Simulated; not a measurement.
## Run report: SrI2, geometry relaxation (part 1 of 2)

- system: SrI2 (P1, 24 atoms in the cell)
- method: DFT PBE, scalar-relativistic, plane waves, PAW, no spin polarisation

The structure derives from a Materials Project entry. It belongs to a series of runs on one base structure; here: the perfect supercell shaken and relaxed.

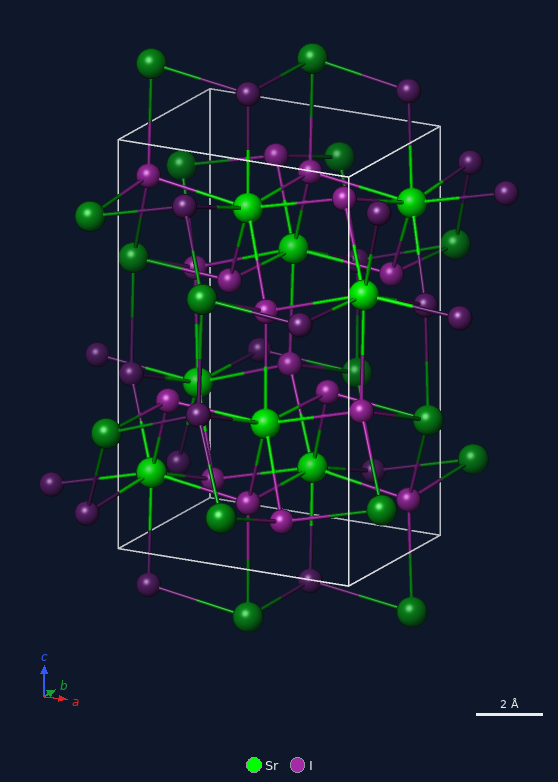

Figure 1. The structure as given in the input (ball-and-stick view of the cell of the calculation, seen slightly off an axis; neighbours outside the cell are drawn fainter). Near neighbours in the crystal (not all of them lie inside the picture): Sr has 7 I at 3.23 to 3.58 Å; I has 4 Sr at 3.27 to 3.58 Å; I has 3 Sr at 3.23 to 3.44 Å.

## Key numbers

```csv
quantity,value
outcome,converged
space group (tolerance 0.01 Å),P1 (1)
electrons treated,352
free energy,−148601.5259 eV
Fermi energy,5.916 eV
gap on the k-point mesh,4.17 eV
final volume,1077.25 Å³
largest force (length of the vector) at the end,0.009 eV/Å
final cell,"a = 9.886 Å, b = 9.886 Å, c = 12.572 Å, α = 90.00°, β = 90.00°, γ = 118.74°"
hardware,"8 threads of Arm Neoverse V1, 24 GiB of memory available, shared host"
wall time,88 s (CPU time 11 min)
peak memory,4 GiB
```

## The input
```yaml
crystal:
  lattice:
    - [0.0, 5.0365115261, -8.5065043583]
    - [0.0, 5.0365115261, 8.5065043583]
    - [12.5720400705, 0.0, 0.0]
  atoms:
    - { symbol: Sr, position: [0.0669795073, 0.1936518957, 0.1679155128] }
    - { symbol: Sr, position: [0.5658150919, 0.698679915, 0.1635468133] }
    - { symbol: Sr, position: [0.0690392285, 0.6952687259, 0.325716495] }
    - { symbol: Sr, position: [0.5631875257, 0.1916824635, 0.3330408351] }
    - { symbol: Sr, position: [0.9428682216, 0.3103544979, 0.6677504184] }
    - { symbol: Sr, position: [0.4413810686, 0.8051733865, 0.6739545392] }
    - { symbol: Sr, position: [0.9525548687, 0.8111359293, 0.831566198] }
    - { symbol: Sr, position: [0.4373019551, 0.3163249308, 0.8332286453] }
    - { symbol: I, position: [0.9353896994, 0.3033713965, 0.3836295704] }
    - { symbol: I, position: [0.4264769198, 0.7998619772, 0.3906513087] }
    - { symbol: I, position: [0.6858239788, 0.5627660502, 0.3755376092] }
    - { symbol: I, position: [0.1906201768, 0.0646939281, 0.3710219399] }
    - { symbol: I, position: [0.1875923544, 0.5624483732, 0.1164945976] }
    - { symbol: I, position: [0.6849199102, 0.0633192881, 0.1205734602] }
    - { symbol: I, position: [0.8080526908, 0.4359115424, 0.8755674027] }
    - { symbol: I, position: [0.3147233214, 0.931135907, 0.8739438701] }
    - { symbol: I, position: [0.0592221441, 0.1807576398, 0.8945804877] }
    - { symbol: I, position: [0.5599888266, 0.6862932287, 0.8874379766] }
    - { symbol: I, position: [0.9367530339, 0.8147078691, 0.1038052335] }
    - { symbol: I, position: [0.4399907714, 0.3119537692, 0.1131171594] }
    - { symbol: I, position: [0.3089366368, 0.4379768397, 0.6294211336] }
    - { symbol: I, position: [0.8135625043, 0.9376128006, 0.6291686192] }
    - { symbol: I, position: [0.0612434134, 0.6854685482, 0.6073093944] }
    - { symbol: I, position: [0.5668157516, 0.1884623471, 0.6083941748] }
basis:
  ecutwfc: 420
  xc_grid: 2
kpoints:
  mp_grid: { grid: [2, 2, 2], shift: [0.5, 0.5, 0.5] }
hamiltonian:
  xc: pbe
scf:
  occupations: { method: gaussian, width: 0.02 }
output:
  forces: true
  stress: false
  eigenvalues: true
relax:
  adjacent_minimum: "off"
  f_tol: 0.03
  max_steps: 25
```

Run as:
```bash
dft run input.yaml --threads 8 --pin off --max-ram 14336MiB --backend cpu --events-out ev --progress --plain --runs-dir out
```

## Output
```
Engine: dft, aarch64-unknown-linux-gnu
Pseudopotentials: kind: paw
Pseudopotential: Sr, paw, valence charge 10, recommended cutoff 420 eV (normal), Sr.paw
Pseudopotential: I, paw, valence charge 17, recommended cutoff 420 eV (normal), I.paw
Functional definition: PBE
  parameter kappa = 0.804
  parameter beta = 0.06672455060314922
  exchange = pbe_x(kappa = kappa, mu = beta*pi^2/3)
  correlation = pbe_c(beta = beta)
Crystal: 24 atoms, lattice volume = 1077.251 Å³
Basis set: ecut = 420 eV, 21047 PW (Γ), exchange–correlation on 144×144×180 points (8 copies of the dense FFT grid, shifted against one another)
Bands: 212, of which v1, the nominal top of the filled ones, is band 176 counted from 1 (175 counted from 0)
Symmetry: 1 space group operations
Space group: P1 (ITA 1), of the structure as read, at distance tolerance 1.0e-4 Å
k-points: 4 of 8 (time reversal used)
Non-local potential: Sr, projectors of the file, l = 0: 3, l = 1: 2, l = 2: 2
Non-local potential: I, projectors of the file, l = 0: 2, l = 1: 2, l = 2: 2, l = 3: 2
PAW form: soft (Blöchl's): semilocal exchange-correlation on the pseudo side does not see the compensation charge
PAW one-centre angular grid: Sr, 110 points (default); XC on 64 Gauss nodes
PAW one-centre angular grid: I, 590 points (default); XC on 64 Gauss nodes
Initial density: superposition of atomic densities (neutral atoms: chi_scale 0, normalization atom), corrected by the library's trained network
Initial wavefunctions: pseudopotential atomic-orbital guess
Functional: x = pbe(κ = 0.804, μ = 0.2195149727645171), c = pbe(β = 0.06672455060314922)
SCF iter   1: F=—  HF=-148601.362066 eV  |F-HF|=—  |Δ(HF+E_count)|=         —  Δρ=6.26e-4  dr2=4.59e-3  ethr=1.77e-3  ⟨swp⟩=13.0  Hψ=4360  notcnv=0  defer=40
preconditioner: auto → Resta (q_TF=auto, 2.264 Å⁻¹)  ε∞=3.1  [insulator: Δε(μ)=4.154 eV  Ē_g=8.782 eV  σ=0.020 eV  W_gap=1.00  n_scr=220 (ndim 8)  ℏωp=12.8 eV  f_vac=0.138  D(μ)=0.00/eV (n_scr^D=0)  ε∞_Penn≈3.1]
SCF iter   2: F=—  HF=-148601.376893 eV  |F-HF|=—  |Δ(HF+E_count)|=   1.48e-2  Δρ=3.74e-4  dr2=1.41e-3  ethr=1.30e-6  ⟨swp⟩=3.0  Hψ=2184  notcnv=0  defer=108
SCF iter   3: F=—  HF=-148601.379650 eV  |F-HF|=—  |Δ(HF+E_count)|=   2.76e-3  Δρ=7.90e-5  dr2=8.71e-5  ethr=3.99e-7  ⟨swp⟩=2.0  Hψ=1127  notcnv=0  defer=108
iter 4 did not close the SCF: its close was put off for the readings that it lacked (scf_convergence_deferred on its scf_iter line)
SCF iter   4: F=-148601.379755 eV  HF=-148601.379747 eV  |F-HF|=7.83e-6  |Δ(HF+E_count)|=   9.77e-5  Δρ=3.12e-5  dr2=1.27e-5  ethr=2.48e-8  ⟨swp⟩=2.0  Hψ=1432  notcnv=0  defer=108
iter 5 did not close the SCF: its close was put off for the readings that it lacked (scf_convergence_deferred on its scf_iter line)
SCF iter   5: F=-148601.379757 eV  HF=-148601.379756 eV  |F-HF|=7.50e-7  |Δ(HF+E_count)|=   9.23e-6  Δρ=9.91e-6  dr2=1.65e-6  ethr=3.61e-9  ⟨swp⟩=2.0  Hψ=1092  notcnv=0  defer=108
SCF iter   6: F=-148601.379758 eV  HF=-148601.379758 eV  |F-HF|=2.91e-7  |Δ(HF+E_count)|=   1.06e-6  Δρ=2.63e-6  dr2=1.20e-7  ethr=4.69e-10  ⟨swp⟩=11.8  Hψ=4321  notcnv=0
SCF 1 converged in 6 iterations: F = -148601.379758 eV  dr2 = 1.20e-7
  greatest PAW one-centre occupation: 0.999 electrons in one spin orbital (limit 2), on the I atom at site 17 (counted from 0), in its partial waves of l = 2
relax step   1: F+E_penalty+E_count = -148601.37975783 eV  Δ(F+E_penalty+E_count) = +0.000e0 eV  max|allowed force component| = 2.983e-1 eV/Å  Δτ_max = 0.0000 Å  (6 SCF iters, dr2 threshold 2.25e-5 eV, accepted)
Initial density: handed on by an earlier stage of this run
Initial wavefunctions: those handed on with the density
iter 1 solved again at ethr=2.04e-5 eV; its pass at ethr=3.10e-3 eV (dr2=7.17e-2 eV) is discarded
SCF iter   1: F=—  HF=-148601.518572 eV  |F-HF|=—  |Δ(HF+E_count)|=         —  Δρ=2.48e-3  dr2=9.14e-2  ethr=2.04e-5  ⟨swp⟩=3.0  Hψ=2816  notcnv=0  defer=108
preconditioner: auto → Resta (q_TF=auto, 2.264 Å⁻¹)  ε∞=3.1  [insulator: Δε(μ)=4.160 eV  Ē_g=8.791 eV  σ=0.020 eV  W_gap=1.00  n_scr=220 (ndim 8)  ℏωp=12.8 eV  f_vac=0.136  D(μ)=0.00/eV (n_scr^D=0)  ε∞_Penn≈3.1]
SCF iter   2: F=—  HF=-148601.496159 eV  |F-HF|=—  |Δ(HF+E_count)|=   2.24e-2  Δρ=1.22e-3  dr2=1.45e-2  ethr=2.04e-5  ⟨swp⟩=3.5  Hψ=1166  notcnv=0  defer=108
SCF iter   3: F=—  HF=-148601.493068 eV  |F-HF|=—  |Δ(HF+E_count)|=   3.09e-3  Δρ=2.86e-4  dr2=7.73e-4  ethr=4.13e-6  ⟨swp⟩=3.0  Hψ=1150  notcnv=0  defer=108
SCF iter   4: F=—  HF=-148601.492885 eV  |F-HF|=—  |Δ(HF+E_count)|=   1.83e-4  Δρ=6.55e-5  dr2=7.06e-5  ethr=2.20e-7  ⟨swp⟩=2.0  Hψ=1205  notcnv=0  defer=108
SCF iter   5: F=-148601.492917 eV  HF=-148601.492911 eV  |F-HF|=5.47e-6  |Δ(HF+E_count)|=   2.59e-5  Δρ=1.85e-5  dr2=4.94e-6  ethr=1.58e-9  ⟨swp⟩=16.0  Hψ=5122  notcnv=0
SCF 2 converged in 5 iterations: F = -148601.492917 eV  dr2 = 4.94e-6
relax step   2: F+E_penalty+E_count = -148601.49291669 eV  Δ(F+E_penalty+E_count) = -1.132e-1 eV  max|allowed force component| = 1.406e-1 eV/Å  Δτ_max = 0.0782 Å  (5 SCF iters, dr2 threshold 5.56e-6 eV, accepted)
SCF iter   1: F=—  HF=-148601.552092 eV  |F-HF|=—  |Δ(HF+E_count)|=         —  Δρ=2.17e-3  dr2=8.25e-2  ethr=1.58e-4  ⟨swp⟩=7.0  Hψ=1782  notcnv=0  defer=108
preconditioner: auto → Resta (q_TF=auto, 2.264 Å⁻¹)  ε∞=3.1  [insulator: Δε(μ)=4.161 eV  Ē_g=8.801 eV  σ=0.020 eV  W_gap=1.00  n_scr=220 (ndim 8)  ℏωp=12.8 eV  f_vac=0.136  D(μ)=0.00/eV (n_scr^D=0)  ε∞_Penn≈3.1]
SCF iter   2: F=—  HF=-148601.530930 eV  |F-HF|=—  |Δ(HF+E_count)|=   2.12e-2  Δρ=1.08e-3  dr2=1.65e-2  ethr=2.34e-5  ⟨swp⟩=3.0  Hψ=1335  notcnv=0  defer=108
SCF iter   3: F=—  HF=-148601.526135 eV  |F-HF|=—  |Δ(HF+E_count)|=   4.80e-3  Δρ=2.30e-4  dr2=4.34e-4  ethr=4.70e-6  ⟨swp⟩=3.0  Hψ=1162  notcnv=0  defer=108
SCF iter   4: F=—  HF=-148601.525895 eV  |F-HF|=—  |Δ(HF+E_count)|=   2.40e-4  Δρ=5.70e-5  dr2=4.84e-5  ethr=1.23e-7  ⟨swp⟩=2.0  Hψ=1294  notcnv=0  defer=108
SCF iter   5: F=—  HF=-148601.525907 eV  |F-HF|=—  |Δ(HF+E_count)|=   1.25e-5  Δρ=1.61e-5  dr2=3.44e-6  ethr=1.38e-8  ⟨swp⟩=2.0  Hψ=1328  notcnv=0  defer=108
SCF iter   6: F=-148601.525911 eV  HF=-148601.525911 eV  |F-HF|=3.36e-8  |Δ(HF+E_count)|=   3.49e-6  Δρ=5.37e-6  dr2=4.03e-7  ethr=3.51e-10  ⟨swp⟩=16.2  Hψ=4751  notcnv=0
SCF 3 converged in 6 iterations: F = -148601.525911 eV  dr2 = 4.03e-7
relax step   3: F+E_penalty+E_count = -148601.52591065 eV  Δ(F+E_penalty+E_count) = -3.299e-2 eV  max|allowed force component| = 8.368e-3 eV/Å  Δτ_max = 0.0764 Å  (6 SCF iters, dr2 threshold 1.24e-6 eV, accepted)
iter 1 solved again at ethr=1.15e-10 eV; its pass at ethr=3.10e-3 eV (dr2=4.03e-7 eV) is discarded
SCF iter   1: F=—  HF=-148601.525879 eV  |F-HF|=—  |Δ(HF+E_count)|=         —  Δρ=5.40e-6  dr2=4.04e-7  ethr=1.15e-10  ⟨swp⟩=1.0  Hψ=1984  notcnv=0
preconditioner: auto → Resta (q_TF=auto, 2.264 Å⁻¹)  ε∞=3.1  [insulator: Δε(μ)=4.166 eV  Ē_g=8.789 eV  σ=0.020 eV  W_gap=1.00  n_scr=220 (ndim 8)  ℏωp=12.8 eV  f_vac=0.136  D(μ)=0.00/eV (n_scr^D=0)  ε∞_Penn≈3.1]
SCF iter   2: F=-148601.525911 eV  HF=-148601.525911 eV  |F-HF|=1.20e-7  |Δ(HF+E_count)|=   3.18e-5  Δρ=2.25e-6  dr2=9.64e-8  ethr=2.84e-11  ⟨swp⟩=3.0  Hψ=3356  notcnv=0
SCF 4 converged in 2 iterations: F = -148601.525911 eV  dr2 = 9.64e-8
relax step   4: F+E_penalty+E_count = -148601.52591079 eV  Δ(F+E_penalty+E_count) = -1.370e-7 eV  max|allowed force component| = 8.331e-3 eV/Å  Δτ_max = 0.0000 Å  (2 SCF iters, accepted)
```

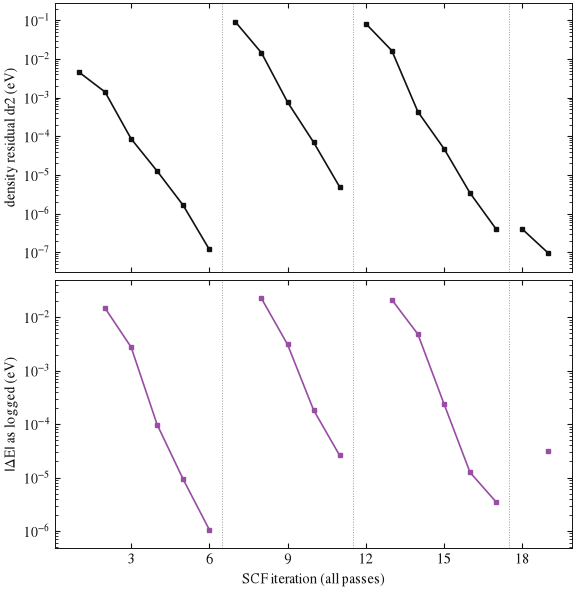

Figure 2. Convergence of the self-consistent field: density residual dr2 and size of the energy change against the SCF iteration. The dotted lines part the SCF passes of the relaxation: geometry steps, rejected trials and re-solves on a re-selected basis. The passes take 6, 5, 6 and 2 iterations.

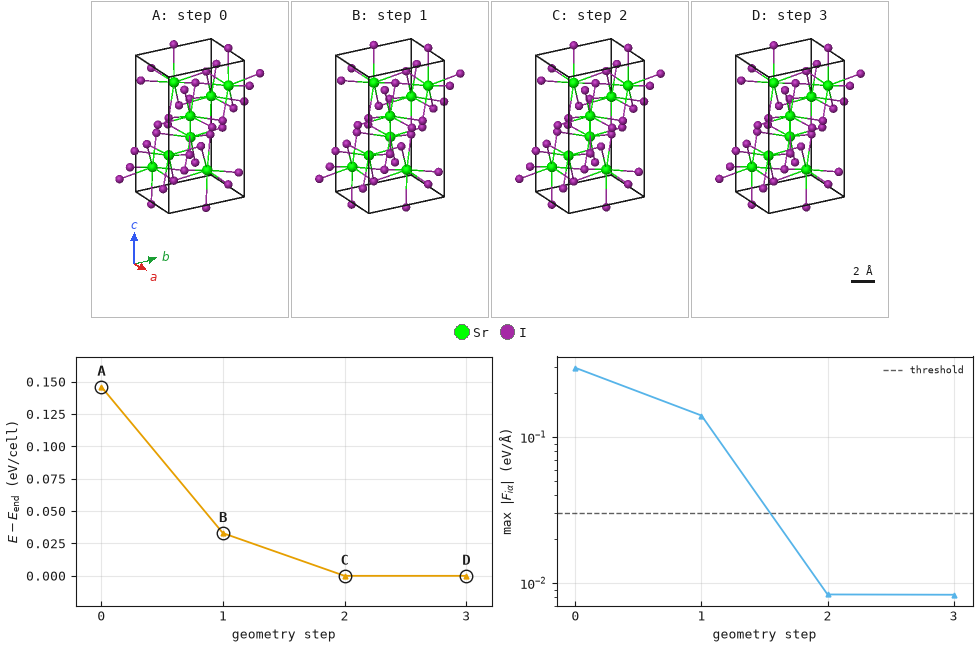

Figure 3. Frames of the relaxation (ball-and-stick view of the cell of the calculation, with bonded neighbours outside it, seen slightly off an axis) above the curves, on which the letters mark them (the first geometry is step 0 here and step 1 in the log).

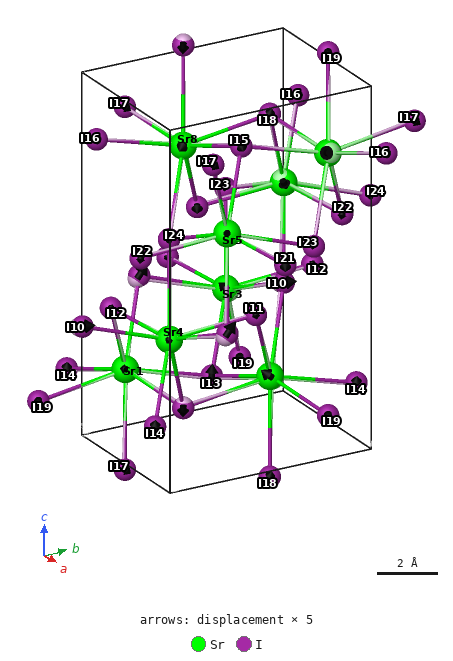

Figure 4. Start (faint) and end (solid) with the displacements as black arrows, magnified 5 times (ball-and-stick view of the cell of the calculation, with bonded neighbours outside it, seen slightly off an axis). The atom that moves furthest is I9 (0.13 Å). Largest moves by element: I 0.13 Å, Sr 0.12 Å. The cell stays as it was. Among the contacts that change: Sr6–I18 3.359 → 3.500 Å, Sr3–I10 3.272 → 3.402 Å, Sr7–I18 3.531 → 3.408 Å, Sr3–I9 3.516 → 3.407 Å. Among the angles that change: Sr1–I9–Sr4 105.7° → 101.3°, Sr2–I20–Sr8 99.8° → 103.5°, Sr3–I19–Sr7 139.7° → 142.7°. The space group stays P1 (No. 1). The energy falls by 0.146 eV per cell of the calculation in 3 geometry steps. Largest force component: 0.3 eV/Å at the start, 0.0083 eV/Å at the end. (Atoms are counted from 1 in the order of the input.)

```
SCF converged after 2 iterations
Free energy (F): -148601.525911 eV
Harris-Foulkes:  -148601.525911 eV  (|F-HF|=1.20e-7)
Internal energy: -148601.525911 eV  (E = F + TS)
E sigma→0 (E₀):  -148601.525911 eV
Fermi energy:    5.916032 eV
--- Per-component energies (eV) ---
  E_band       = -7333.797457
  E_kinetic    = 4969.665796
  E_local      = -40806.650968  (includes V_loc(G=0)·N_el)
  E_nonlocal   = 169.925524
  E_hartree    = 19347.180957
  E_xc         = -3433.350804
  E_vxc        = -3350.683637  (∫ρ·V_xc dr)
  E_paw        = -98628.615732  (= ΣΔE_a)
  E_vpaw       = -7010.416682  (= ΣTr[D̂ρ^β])
  E_aug_tail   = -0.000140  (compensation charges beyond the density's cutoff)
  E_ewald      = -30219.680544
  E_smearing   = -0.000000  (= −TS)
  E_closure    = 0.000000  (closes the sum)
  Σ components = -148601.525911   (vs F -148601.525911, Δ=0.00e0)
--- Forces (eV/Å), atoms counted from 1 ---
  atom   1  Sr    -0.00679293    -0.00340367    -0.00448752
  atom   2  Sr    -0.00498772    -0.00161320    -0.00644210
  atom   3  Sr     0.00684187    -0.00597626     0.00015722
  atom   4  Sr     0.00183441    -0.00116279     0.00076218
  atom   5  Sr    -0.00113812     0.00076404    -0.00046347
  atom   6  Sr    -0.00540151     0.00131990     0.00668480
  atom   7  Sr     0.00374201    -0.00242879     0.00531030
  atom   8  Sr    -0.00132276    -0.00204130    -0.00279614
  atom   9  I      0.00278340     0.00135527     0.00099396
  atom  10  I     -0.00073143     0.00482366    -0.00068848
  atom  11  I     -0.00465709    -0.00135533    -0.00238719
  atom  12  I     -0.00227018     0.00050244     0.00009166
  atom  13  I      0.00806704    -0.00195399    -0.00288842
  atom  14  I      0.00350973     0.00237906    -0.00029744
  atom  15  I     -0.00277429     0.00048599    -0.00042026
  atom  16  I     -0.00288862     0.00057375     0.00128662
  atom  17  I      0.00314529     0.00089347     0.00433019
  atom  18  I      0.00788167     0.00184709    -0.00033659
  atom  19  I      0.00664646    -0.00006063    -0.00003962
  atom  20  I      0.00116642     0.00185938    -0.00093627
  atom  21  I     -0.00129724     0.00042538     0.00224305
  atom  22  I      0.00022002     0.00063361    -0.00038671
  atom  23  I     -0.00832912     0.00272430    -0.00002495
  atom  24  I     -0.00320009    -0.00053753     0.00064012
  max |Σ_I F_I| component: 9.51e-5 eV/Å
--- Band table (eV) ---
  k-point 0: bands = ["-39.4795", "-39.4783", "-39.4765", "-39.4759", "-39.4745", "-39.4743", "-39.4740", "-39.4739", "-39.4730", "-39.4725", "-39.4718", "-39.4713", "-39.4700", "-39.4697", "-39.4693", "-39.4690", "-39.4680", "-39.4678", "-39.4675", "-39.4675", "-39.4674", "-39.4673", "-39.4671", "-39.4670", "-39.4615", "-39.4603", "-39.4591", "-39.4586", "-39.4580", "-39.4579", "-39.4565", "-39.4565", "-39.4563", "-39.4562", "-39.4560", "-39.4556", "-39.4541", "-39.4541", "-39.4538", "-39.4537",
      "-39.2540", "-39.2532", "-39.2530", "-39.2529", "-39.2522", "-39.2519", "-39.2511", "-39.2508", "-39.2501", "-39.2499", "-39.2498", "-39.2497", "-39.2495", "-39.2489", "-39.2487", "-39.2484", "-39.2303", "-39.2294", "-39.2294", "-39.2273", "-39.2270", "-39.2265", "-39.2262", "-39.2259", "-39.2257", "-39.2256", "-39.2255", "-39.2234", "-39.2231", "-39.2224", "-39.2221", "-39.2218", "-39.2197", "-39.2189", "-39.2187", "-39.2167", "-39.2164", "-39.2156", "-39.2153", "-39.2150",
      "-30.4026", "-30.4007", "-30.4002", "-30.4000", "-30.3969", "-30.3966", "-30.3949", "-30.3942", "-12.4290", "-12.4225", "-12.4214", "-12.4171", "-12.4133", "-12.4130", "-12.4127", "-12.4120", "-12.4076", "-12.4069", "-12.4061", "-12.4056", "-12.4026", "-12.4014", "-12.4010", "-12.3967", "-12.3946", "-12.3907", "-12.3870", "-12.3865", "-12.3817", "-12.3807", "-12.3795", "-12.3746", "-7.2696", "-7.1854", "-7.1843", "-7.1686", "-7.0619", "-7.0599", "-7.0585", "-7.0394",
      "-6.8662", "-6.8651", "-6.8461", "-6.8207", "-6.8159", "-6.8114", "-6.8108", "-6.8039", "1.5519", "1.6640", "1.8108", "1.8554", "1.8568", "1.9077", "1.9861", "1.9867", "1.9978", "2.0650", "2.1816", "2.1826", "2.1976", "2.3791", "2.4458", "2.4469", "2.5058", "2.5141", "2.5888", "2.5907", "2.6140", "2.6154", "2.6197", "2.6821", "2.7649", "2.7654", "2.8400", "3.0114", "3.0115", "3.1428", "3.1773", "3.1783",
      "3.2103", "3.2262", "3.2759", "3.2768", "3.3915", "3.4197", "3.5540", "3.5558", "3.5601", "3.5974", "3.6212", "3.6787", "3.7060", "3.7070", "3.7871", "3.8070", "8.0640", "8.1079", "8.4435", "8.4465", "8.4828", "8.5022", "8.5387", "8.5402", "8.6281", "8.8068", "8.8211", "8.8751", "8.8773", "9.0639", "9.0661", "9.0733", "9.1990", "9.2282", "9.2475", "9.2480", "9.3006", "9.3637", "9.3730", "9.3754",
      "9.5062", "9.5072", "9.5212", "9.5266", "9.5932", "9.7942", "9.7946", "9.7965", "9.7987", "9.8472", "9.8480", "9.9808"]
```
